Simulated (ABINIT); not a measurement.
Related calculations, starting from TiO2 (C2/c).

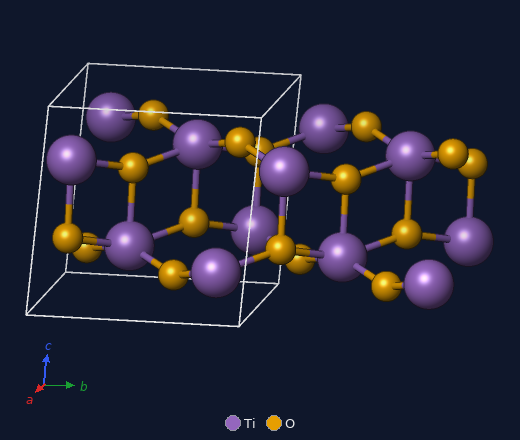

The structure (titanium purple, oxygen orange). 1×2×1 conventional cells are drawn. Some periodic images of atoms are drawn too.

It takes space group C2/c (No. 15, monoclinic). Conventional cell: a = 5.412 Å, b = 5.413 Å, c = 5.472 Å, α = 90.00°, β = 118.77°, γ = 90.00°. Nearest to Ti lie 6 O at 1.93 to 2.00 Å. O has 3 Ti at 1.93 to 2.00 Å nearest. Farther neighbours and most contacts between anions are not listed.

```xyz
6
Lattice="2.7060 -2.7067 0.0000 2.7060 2.7067 0.0000 -2.6335 0.0000 4.7966" Properties=species:S:1:pos:R:3 pbc="T T T"
Ti    2.0477    1.9807    1.1992
Ti    0.7309   -1.9807    3.5975
O    -0.6205   -0.6563    3.2001
O     3.3990    0.6563    1.5966
O     2.0823   -0.6563    3.9949
O     0.6963    0.6563    0.8018
```

The cell and positions are those that the Materials Project relaxed with its own functionals (PBE, PBE+U or r2SCAN), kept fixed. This is not the form that TiO2 usually takes at ambient conditions.

G0W0 on LDA (4×4×2 mesh, Godby-Needs plasmon pole), bands and screening cutoff raised together. Program: ABINIT 10.8.3.

```csv
run,1000 / bands,G0W0 gap (eV)
"381 bands, screening to 274.8 eV",2.625,3.555
"190 bands, screening to 164.9 eV",5.263,3.581
"131 bands, screening to 123.5 eV",7.634,3.625
"94 bands, screening to 93.3 eV",10.64,3.611
"68 bands, screening to 68.6 eV",14.71,3.736
```

Fit the values against 1000 / bands by a straight line and predict the withheld run, 270 bands, screening to 214.4 eV (1000 / bands = 3.704). How good is the prediction?

Least squares: the means are x = 8.173 and y = 3.622 eV; Σ(x − x̄)(y − ȳ) = 1.207 and Σ(x − x̄)² = 88.3, so the slope is 0.01367.

G0W0: 3.510 +0.01367 x eV, with an r.m.s. residual of 0.024 eV. It predicts 3.561 eV; the run gave 3.577 eV, a miss of +0.016 eV, 9 % of the range of the series. The form holds roughly.

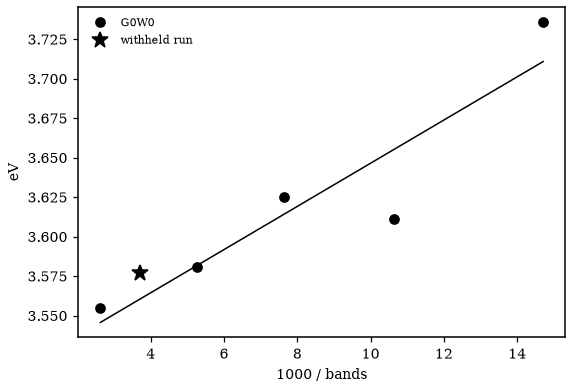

The fit and the withheld run.

The intercept estimates the gap at the basis limit on this mesh.

Limits: not at the basis limit; coarse k mesh.

Wall times in the study that this comes from, which may hold more runs than are used here (ABINIT, LDA, TiO2, 6 atoms, cutoff 38 Ha), all on 4 MPI ranks of Arm Neoverse V2, shared host:

| run | k-mesh | bands | screening cutoff | frequencies | wall time |
| --- | --- | --- | --- | --- | --- |
| SCF | 6×6×4 | – | – | – | 2.1 min |
| states at fixed density | 4×4×2 | 419 | – | – | 9.5 min |
| screening | 4×4×2 | 68 | 2.5 Ha | plasmon pole | 34 s |
| G0W0 self-energy | 4×4×2 | 68 | 2.5 Ha | plasmon pole | 8.9 s |
| screening | 4×4×2 | 94 | 3.4 Ha | plasmon pole | 67 s |
| G0W0 self-energy | 4×4×2 | 94 | 3.4 Ha | plasmon pole | 14 s |
| screening | 4×4×2 | 131 | 4.5 Ha | plasmon pole | 1.9 min |
| G0W0 self-energy | 4×4×2 | 131 | 4.5 Ha | plasmon pole | 28 s |
| screening | 4×4×2 | 190 | 6.1 Ha | plasmon pole | 4 min |
| G0W0 self-energy | 4×4×2 | 190 | 6.1 Ha | plasmon pole | 87 s |
| screening | 4×4×2 | 270 | 7.9 Ha | plasmon pole | 9.2 min |
| G0W0 self-energy | 4×4×2 | 270 | 7.9 Ha | plasmon pole | 4.9 min |
| screening | 4×4×2 | 381 | 10.1 Ha | plasmon pole | 22 min |
| G0W0 self-energy | 4×4×2 | 381 | 10.1 Ha | plasmon pole | 14 min |

Each time is that of one step. Some steps read the files of earlier runs, which need not all be listed here.

[Paths, hosts, dates, memory and timing lines, banners, echoed tables and standing remarks are left out of the program output.]

[Logs are printed without paths, hosts, clocks, repeated set-up lines and the standing remarks that a program may print on its own settings, such as how far it seeks lower states.]

[Runs of the session that timed out or met a known fault of the program may be left out.]

[Hosts, paths, dates, database ids (printed as entryN), source tags and the programs' standing remarks are cut or masked in the printed files.]

[G0W0 gaps are taken among the corrected bands and points alone; a level outside them can change the order at an edge.]

[Where the unnamed code stands beside ABINIT at settings called matched, ABINIT's density can come from a denser mesh and the files from another edition; pairs whose starting gaps differed by over 0.03 eV were left out, so agreement reads better than it is.]
